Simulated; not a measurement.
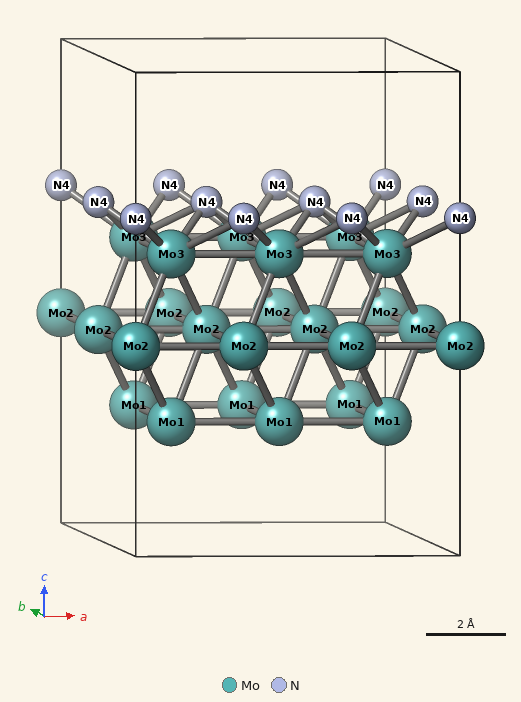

Figure 1. The input geometry (ball-and-stick view of the 3 × 2 repeat of the cell, with the vacuum cut short, seen slightly off an axis; atoms are numbered from 1 in the order of the input). An atom can appear more than once, as a periodic image.

# Geometry relaxation of Mo3N (part 1 of 2)

Mo3N (slab, 4 atoms in the cell), computed with DFT PBE, scalar-relativistic, plane waves, PAW, PAW set soft_1, no spin polarisation.

The structure derives from an entry of the Crystallography Open Database. The input holds or restrains some coordinates. Forces given for the steps count only the free coordinates. Figures and captions count atoms from 1; the log counts them from 0 in places.

## Input file
```yaml
crystal:
  lattice:
    - [2.7370454666, 0.0, 0.0]
    - [-0.9123484889, 2.5805112132, 0.0]
    - [0.0, 0.0, 19.8082440453]
  atoms:
    - { symbol: Mo, position: [0.5, 0.5, 0.2019361227] }
    - { symbol: Mo, position: [0.0, 0.0, 0.3106875856] }
    - { symbol: Mo, position: [0.5, 0.5, 0.4194336472] }
    - { symbol: "N", position: [1.0, 1.0, 0.4759757616] }
basis:
  ecutwfc: 420
kpoints:
  mp_grid: { grid: [10, 10, 1] }
hamiltonian:
  xc: pbe
  pseudopotentials: { kind: paw, paw: { folder: soft_1 } }
scf:
  occupations: { method: gaussian, width: 0.1 }
output:
  forces: true
  eigenvalues: true
  write_density: true
  write_potential: true
  elf: true
  volumetric_format: npy
relax:
  adjacent_minimum: "off"
  f_tol: 0.025
  max_steps: 16
  constraints: [{ sites: [0, 1, 2] }, { sites: [3], fix: xy }]
efield:
  axis: 3
  dipole_correction: true
  ramp_width: 0.04
```

Launched with:
```bash
dft run input.yaml --threads 1 --pin off --max-ram 3072MiB --backend cpu --events-out ev --progress --plain --runs-dir out
```

## Log
```
Engine: dft, x86_64-unknown-linux-gnu
Pseudopotentials: kind: paw
Pseudopotential: Mo, paw, valence charge 14, recommended cutoff 420 eV (normal), [file]
Pseudopotential: N, paw, valence charge 5, recommended cutoff 420 eV (normal), [file]
Functional definition: PBE
  parameter kappa = 0.804
  parameter beta = 0.06672455060314922
  exchange = pbe_x(kappa = kappa, mu = beta*pi^2/3)
  correlation = pbe_c(beta = beta)
Crystal: 4 atoms, lattice volume = 139.905 Å³
Basis set: ecut = 420 eV, 2761 PW (Γ), exchange–correlation on 40×40×270 points (8 copies of the dense FFT grid, shifted against one another)
Bands: 29, of which v1, the nominal top of the filled ones, is band 24 counted from 1 (23 counted from 0)
Symmetry: 4 space group operations
Space group: Cmm2 (ITA 35), of the structure as read, at distance tolerance 5.2e-5 Å
k-points: 31 of 100
Non-local potential: Mo, projectors of the file, l = 0: 3, l = 1: 2, l = 2: 2, l = 3: 1
Non-local potential: N, projectors of the file, l = 0: 2, l = 1: 2, l = 2: 1
PAW form: soft (Blöchl's): semilocal exchange-correlation on the pseudo side does not see the compensation charge
PAW one-centre angular grid: Mo, 590 points (default); XC on 64 Gauss nodes
PAW one-centre angular grid: N, 110 points (default); XC on 64 Gauss nodes
Initial density: superposition of atomic densities (neutral atoms: chi_scale 0, normalization atom)
Initial wavefunctions: pseudopotential atomic-orbital guess
Functional: x = pbe(κ = 0.804, μ = 0.2195149727645171), c = pbe(β = 0.06672455060314922)
SCF iter   1: F=—  HF=-15254.434499 eV  |F-HF|=—  |Δ(HF+E_count)|=         —  Δρ=1.07e-1  dr2=4.06e1  ethr=3.10e-3  p=-0.000 e·Å  D=-8.38e-8 V/Å  ΔV_dip=0.00 eV  dr2_dipole=1.30e1  V_vac-E_F(+/−)=6.50/6.50 eV  ⟨swp⟩=8.0  Hψ=4658  notcnv=0
efield: sawtooth ramp at fractional position 0.8190 (placed from the atoms, in the widest stretch of the axis that holds none; the zero of the levels goes with the place), width 0.0400; the density the first Hamiltonian is built on has a dipole p = -0.000 e·Å; the dipole correction subtracts the counter field D = -8.38e-8 V/Å, which shifts the + side's vacuum level by +0.00 eV against the − side's; the planar-averaged density in the ramp window peaks in size at 2.2e-6 e/Å³
preconditioner: auto → LDOS  [metal: Δε(μ)=0.047 eV  Ē_g=6.557 eV  σ=0.100 eV  W_gap=0.26  n_scr=14 (ndim 8)  ℏωp=15.1 eV  f_vac=0.548  D(μ)=1.23/eV (n_scr^D=6)  β→1.0]
SCF iter   2: F=—  HF=-15268.479315 eV  |F-HF|=—  |Δ(HF+E_count)|=    1.40e1  Δρ=2.10e-1  dr2=2.62e2  ethr=3.10e-3  p=-0.342 e·Å  D=-4.43e-1 V/Å  ΔV_dip=8.77 eV  dr2_dipole=1.07e2  V_vac-E_F(+/−)=11.71/2.94 eV  ⟨swp⟩=5.2  Hψ=3023  notcnv=0  defer=23  recentre
SCF iter   3: F=—  HF=-15250.178959 eV  |F-HF|=—  |Δ(HF+E_count)|=    1.83e1  Δρ=3.96e-2  dr2=5.52e0  ethr=3.10e-3  p=-0.030 e·Å  D=-3.87e-2 V/Å  ΔV_dip=0.77 eV  dr2_dipole=1.75e0  V_vac-E_F(+/−)=6.14/5.37 eV  ⟨swp⟩=4.0  Hψ=2658  notcnv=0  defer=17
SCF iter   4: F=—  HF=-15249.691245 eV  |F-HF|=—  |Δ(HF+E_count)|=   4.88e-1  Δρ=1.60e-2  dr2=2.26e0  ethr=3.10e-3  p=-0.074 e·Å  D=-9.56e-2 V/Å  ΔV_dip=1.89 eV  dr2_dipole=9.52e-1  V_vac-E_F(+/−)=6.57/4.68 eV  ⟨swp⟩=2.5  Hψ=1735  notcnv=0  defer=26
SCF iter   5: F=—  HF=-15249.663429 eV  |F-HF|=—  |Δ(HF+E_count)|=   2.78e-2  Δρ=8.79e-3  dr2=1.50e-1  ethr=3.10e-3  p=-0.082 e·Å  D=-1.05e-1 V/Å  ΔV_dip=2.09 eV  dr2_dipole=3.84e-4  V_vac-E_F(+/−)=6.82/4.73 eV  ⟨swp⟩=2.4  Hψ=1055  notcnv=0  defer=25
SCF iter   6: F=—  HF=-15249.638247 eV  |F-HF|=—  |Δ(HF+E_count)|=   2.52e-2  Δρ=5.11e-3  dr2=6.47e-2  ethr=3.20e-4  p=-0.072 e·Å  D=-9.34e-2 V/Å  ΔV_dip=1.85 eV  dr2_dipole=1.82e-2  V_vac-E_F(+/−)=6.57/4.72 eV  ⟨swp⟩=2.2  Hψ=1584  notcnv=0  defer=21
SCF iter   7: F=—  HF=-15249.635215 eV  |F-HF|=—  |Δ(HF+E_count)|=   3.03e-3  Δρ=2.09e-3  dr2=4.64e-2  ethr=1.38e-4  p=-0.072 e·Å  D=-9.37e-2 V/Å  ΔV_dip=1.86 eV  dr2_dipole=2.24e-2  V_vac-E_F(+/−)=6.48/4.62 eV  ⟨swp⟩=2.1  Hψ=1125  notcnv=0  defer=21
SCF iter   8: F=—  HF=-15249.634751 eV  |F-HF|=—  |Δ(HF+E_count)|=   4.64e-4  Δρ=1.66e-3  dr2=2.23e-2  ethr=9.88e-5  p=-0.072 e·Å  D=-9.27e-2 V/Å  ΔV_dip=1.84 eV  dr2_dipole=1.02e-2  V_vac-E_F(+/−)=6.46/4.62 eV  ⟨swp⟩=1.1  Hψ=898  notcnv=0  defer=21
SCF iter   9: F=—  HF=-15249.634265 eV  |F-HF|=—  |Δ(HF+E_count)|=   4.86e-4  Δρ=7.24e-4  dr2=3.85e-3  ethr=4.74e-5  p=-0.071 e·Å  D=-9.18e-2 V/Å  ΔV_dip=1.82 eV  dr2_dipole=1.74e-3  V_vac-E_F(+/−)=6.44/4.62 eV  ⟨swp⟩=1.5  Hψ=960  notcnv=0  defer=21
SCF iter  10: F=—  HF=-15249.634130 eV  |F-HF|=—  |Δ(HF+E_count)|=   1.35e-4  Δρ=7.54e-5  dr2=2.40e-5  ethr=8.19e-6  p=-0.071 e·Å  D=-9.13e-2 V/Å  ΔV_dip=1.81 eV  dr2_dipole=9.51e-6  V_vac-E_F(+/−)=6.43/4.62 eV  ⟨swp⟩=1.8  Hψ=1128  notcnv=0  defer=21
SCF iter  11: F=-15249.634129 eV  HF=-15249.634130 eV  |F-HF|=1.19e-6  |Δ(HF+E_count)|=   1.90e-8  Δρ=2.04e-5  dr2=1.59e-6  ethr=3.32e-8  p=-0.071 e·Å  D=-9.13e-2 V/Å  ΔV_dip=1.81 eV  dr2_dipole=5.92e-8  V_vac-E_F(+/−)=6.43/4.62 eV  ⟨swp⟩=20.5  Hψ=10152  notcnv=0
SCF 1 converged in 11 iterations: F = -15249.634129 eV  dr2 = 1.59e-6
  Residual-converged pass: ⟨swp⟩=1.0  Hψ=1024  notcnv=0  max |occ|·‖R‖ = 6.9e-9 eV (tolerance 1.0e-8 eV)  dr2=1.59e-6  dr2_onsite=1.25e-8  max |Δocc| = 2.5e-10
  greatest PAW one-centre occupation: 0.999 electrons in one spin orbital (limit 2), on the Mo atom at site 2 (counted from 0), in its partial waves of l = 0
relax step   1: F+E_penalty+E_count = -15249.63412910 eV  Δ(F+E_penalty+E_count) = +0.000e0 eV  max|allowed force component| = 9.912e-1 eV/Å  Δτ_max = 0.0000 Å  (11 SCF iters, dr2 threshold 1.56e-5 eV, accepted)
Initial density: handed on by an earlier stage of this run
Initial wavefunctions: those handed on with the density
iter 1 solved again at ethr=1.93e-4 eV; its pass at ethr=3.10e-3 eV (dr2=9.05e-2 eV) is discarded
SCF iter   1: F=—  HF=-15249.671554 eV  |F-HF|=—  |Δ(HF+E_count)|=         —  Δρ=4.38e-3  dr2=9.14e-2  ethr=1.93e-4  p=-0.071 e·Å  D=-9.13e-2 V/Å  ΔV_dip=1.81 eV  dr2_dipole=2.88e-2  V_vac-E_F(+/−)=6.44/4.64 eV  ⟨swp⟩=1.2  Hψ=2796  notcnv=0  defer=19
efield: sawtooth ramp at fractional position 0.8190 (handed on by an earlier solve), width 0.0400; the density the first Hamiltonian is built on has a dipole p = -0.071 e·Å; the dipole correction subtracts the counter field D = -9.13e-2 V/Å, which shifts the + side's vacuum level by +1.81 eV against the − side's; the planar-averaged density in the ramp window peaks in size at 3.4e-6 e/Å³
preconditioner: auto → LDOS  [metal: Δε(μ)=0.012 eV  Ē_g=5.616 eV  σ=0.100 eV  W_gap=0.07  n_scr=14 (ndim 8)  ℏωp=15.1 eV  f_vac=0.560  D(μ)=4.46/eV (n_scr^D=14)  β→1.0]
SCF iter   2: F=—  HF=-15249.665765 eV  |F-HF|=—  |Δ(HF+E_count)|=   5.79e-3  Δρ=1.34e-3  dr2=2.77e-3  ethr=1.93e-4  p=-0.065 e·Å  D=-8.44e-2 V/Å  ΔV_dip=1.67 eV  dr2_dipole=9.55e-5  V_vac-E_F(+/−)=6.27/4.60 eV  ⟨swp⟩=2.0  Hψ=1191  notcnv=0  defer=19
SCF iter   3: F=—  HF=-15249.665918 eV  |F-HF|=—  |Δ(HF+E_count)|=   1.53e-4  Δρ=6.47e-4  dr2=7.98e-4  ethr=5.90e-6  p=-0.067 e·Å  D=-8.71e-2 V/Å  ΔV_dip=1.72 eV  dr2_dipole=5.90e-5  V_vac-E_F(+/−)=6.33/4.60 eV  ⟨swp⟩=3.0  Hψ=1536  notcnv=0  defer=19
SCF iter   4: F=—  HF=-15249.665744 eV  |F-HF|=—  |Δ(HF+E_count)|=   1.74e-4  Δρ=1.55e-4  dr2=5.59e-5  ethr=1.70e-6  p=-0.067 e·Å  D=-8.60e-2 V/Å  ΔV_dip=1.70 eV  dr2_dipole=3.19e-6  V_vac-E_F(+/−)=6.30/4.60 eV  ⟨swp⟩=2.1  Hψ=1263  notcnv=0  defer=19
SCF iter   5: F=-15249.665766 eV  HF=-15249.665767 eV  |F-HF|=1.71e-6  |Δ(HF+E_count)|=   2.36e-5  Δρ=4.00e-5  dr2=4.73e-6  ethr=1.19e-7  p=-0.066 e·Å  D=-8.58e-2 V/Å  ΔV_dip=1.70 eV  dr2_dipole=3.44e-8  V_vac-E_F(+/−)=6.30/4.60 eV  ⟨swp⟩=19.9  Hψ=10127  notcnv=0
SCF 2 converged in 5 iterations: F = -15249.665766 eV  dr2 = 4.73e-6
relax step   2: F+E_penalty+E_count = -15249.66576552 eV  Δ(F+E_penalty+E_count) = -3.164e-2 eV  max|allowed force component| = 4.263e-1 eV/Å  Δτ_max = 0.0442 Å  (5 SCF iters, dr2 threshold 6.14e-5 eV, accepted)
SCF iter   1: F=—  HF=-15249.674720 eV  |F-HF|=—  |Δ(HF+E_count)|=         —  Δρ=2.93e-3  dr2=3.30e-2  ethr=1.03e-3  p=-0.066 e·Å  D=-8.58e-2 V/Å  ΔV_dip=1.70 eV  dr2_dipole=8.71e-3  V_vac-E_F(+/−)=6.31/4.61 eV  ⟨swp⟩=2.5  Hψ=1681  notcnv=0  defer=17
efield: sawtooth ramp at fractional position 0.8190 (handed on by an earlier solve), width 0.0400; the density the first Hamiltonian is built on has a dipole p = -0.066 e·Å; the dipole correction subtracts the counter field D = -8.58e-2 V/Å, which shifts the + side's vacuum level by +1.70 eV against the − side's; the planar-averaged density in the ramp window peaks in size at 3.5e-6 e/Å³
preconditioner: auto → LDOS  [metal: Δε(μ)=0.006 eV  Ē_g=5.653 eV  σ=0.100 eV  W_gap=0.03  n_scr=14 (ndim 8)  ℏωp=15.1 eV  f_vac=0.561  D(μ)=4.27/eV (n_scr^D=14)  β→1.0]
SCF iter   2: F=—  HF=-15249.672158 eV  |F-HF|=—  |Δ(HF+E_count)|=   2.56e-3  Δρ=8.99e-4  dr2=1.24e-3  ethr=7.02e-5  p=-0.061 e·Å  D=-7.94e-2 V/Å  ΔV_dip=1.57 eV  dr2_dipole=6.39e-5  V_vac-E_F(+/−)=6.16/4.59 eV  ⟨swp⟩=2.0  Hψ=1443  notcnv=0  defer=15
SCF iter   3: F=—  HF=-15249.672152 eV  |F-HF|=—  |Δ(HF+E_count)|=   5.03e-6  Δρ=3.49e-4  dr2=2.26e-4  ethr=2.64e-6  p=-0.063 e·Å  D=-8.20e-2 V/Å  ΔV_dip=1.62 eV  dr2_dipole=1.17e-5  V_vac-E_F(+/−)=6.21/4.59 eV  ⟨swp⟩=3.0  Hψ=1595  notcnv=0  defer=15
SCF iter   4: F=—  HF=-15249.672122 eV  |F-HF|=—  |Δ(HF+E_count)|=   3.00e-5  Δρ=1.54e-4  dr2=5.12e-5  ethr=4.80e-7  p=-0.063 e·Å  D=-8.16e-2 V/Å  ΔV_dip=1.62 eV  dr2_dipole=4.47e-6  V_vac-E_F(+/−)=6.20/4.59 eV  ⟨swp⟩=2.0  Hψ=1186  notcnv=0  defer=15
SCF iter   5: F=-15249.672111 eV  HF=-15249.672114 eV  |F-HF|=3.12e-6  |Δ(HF+E_count)|=   8.37e-6  Δρ=4.52e-5  dr2=4.31e-6  ethr=2.42e-8  p=-0.063 e·Å  D=-8.13e-2 V/Å  ΔV_dip=1.61 eV  dr2_dipole=3.05e-7  V_vac-E_F(+/−)=6.20/4.59 eV  ⟨swp⟩=17.1  Hψ=10017  notcnv=0
SCF 3 converged in 5 iterations: F = -15249.672111 eV  dr2 = 4.31e-6
relax step   3: F+E_penalty+E_count = -15249.67211095 eV  Δ(F+E_penalty+E_count) = -6.345e-3 eV  max|allowed force component| = 3.536e-2 eV/Å  Δτ_max = 0.0321 Å  (5 SCF iters, dr2 threshold 1.14e-5 eV, accepted)
SCF iter   1: F=—  HF=-15249.672157 eV  |F-HF|=—  |Δ(HF+E_count)|=         —  Δρ=1.75e-4  dr2=1.22e-4  ethr=3.92e-6  p=-0.063 e·Å  D=-8.13e-2 V/Å  ΔV_dip=1.61 eV  dr2_dipole=3.27e-5  V_vac-E_F(+/−)=6.20/4.59 eV  ⟨swp⟩=1.7  Hψ=1469  notcnv=0
efield: sawtooth ramp at fractional position 0.8190 (handed on by an earlier solve), width 0.0400; the density the first Hamiltonian is built on has a dipole p = -0.063 e·Å; the dipole correction subtracts the counter field D = -8.13e-2 V/Å, which shifts the + side's vacuum level by +1.61 eV against the − side's; the planar-averaged density in the ramp window peaks in size at 3.5e-6 e/Å³
preconditioner: auto → LDOS  [metal: Δε(μ)=0.017 eV  Ē_g=5.645 eV  σ=0.100 eV  W_gap=0.10  n_scr=14 (ndim 8)  ℏωp=15.1 eV  f_vac=0.561  D(μ)=4.12/eV (n_scr^D=14)  β→1.0]
SCF iter   2: F=—  HF=-15249.672148 eV  |F-HF|=—  |Δ(HF+E_count)|=   8.92e-6  Δρ=5.40e-5  dr2=5.03e-6  ethr=2.60e-7  p=-0.063 e·Å  D=-8.17e-2 V/Å  ΔV_dip=1.62 eV  dr2_dipole=3.19e-8  V_vac-E_F(+/−)=6.21/4.59 eV  ⟨swp⟩=2.0  Hψ=1446  notcnv=0
SCF iter   3: F=—  HF=-15249.672162 eV  |F-HF|=—  |Δ(HF+E_count)|=   1.40e-5  Δρ=1.67e-5  dr2=7.89e-7  ethr=1.07e-8  p=-0.063 e·Å  D=-8.15e-2 V/Å  ΔV_dip=1.62 eV  dr2_dipole=1.12e-8  V_vac-E_F(+/−)=6.20/4.59 eV  ⟨swp⟩=3.2  Hψ=1733  notcnv=0
SCF iter   4: F=-15249.672162 eV  HF=-15249.672162 eV  |F-HF|=5.19e-8  |Δ(HF+E_count)|=   6.61e-8  Δρ=4.29e-6  dr2=4.33e-8  ethr=2.13e-10  p=-0.063 e·Å  D=-8.16e-2 V/Å  ΔV_dip=1.62 eV  dr2_dipole=3.08e-9  V_vac-E_F(+/−)=6.20/4.59 eV  ⟨swp⟩=11.8  Hψ=8432  notcnv=0
SCF 4 converged in 4 iterations: F = -15249.672162 eV  dr2 = 4.33e-8
relax step   4: F+E_penalty+E_count = -15249.67216229 eV  Δ(F+E_penalty+E_count) = -5.134e-5 eV  max|allowed force component| = 2.323e-3 eV/Å  Δτ_max = 0.0024 Å  (4 SCF iters, accepted)
```

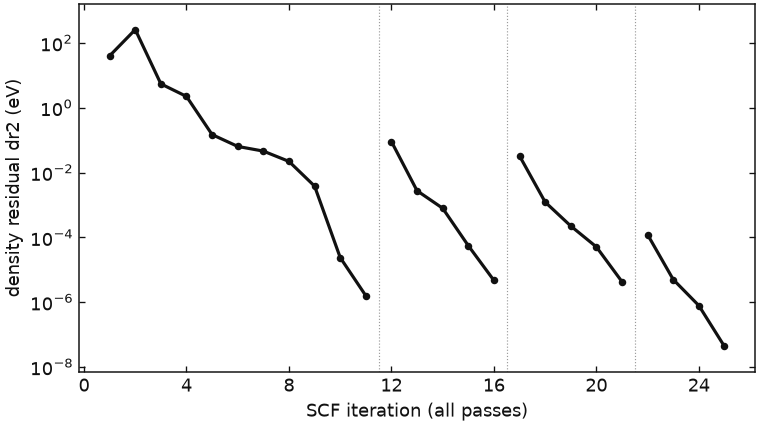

Figure 2. Convergence of the self-consistent field: density residual dr2 against the SCF iteration. The dotted lines part the SCF passes of the relaxation: geometry steps, rejected trials and re-solves on a re-selected basis. The passes take 11, 5, 5 and 4 iterations.

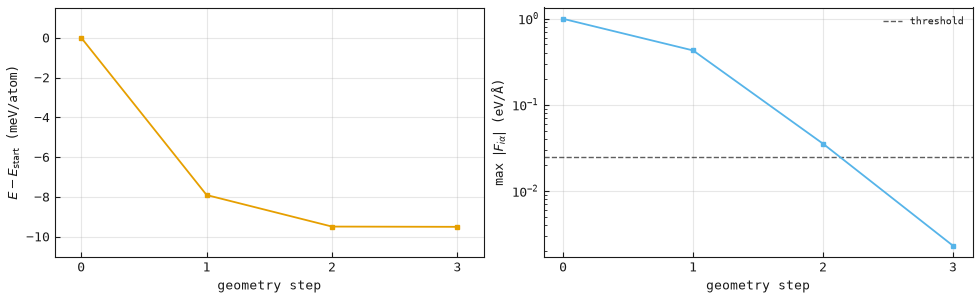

Figure 3. Progress of the restrained relaxation, step by step (the first geometry is step 0 here and step 1 in the log).

A run of the PBE relaxation behind this (4 atoms in its input) took 62 s of wall time on one thread of Arm Neoverse V1, with a peak memory of 0.39 GiB. The host was shared, so the time is rough. The program was a development build.
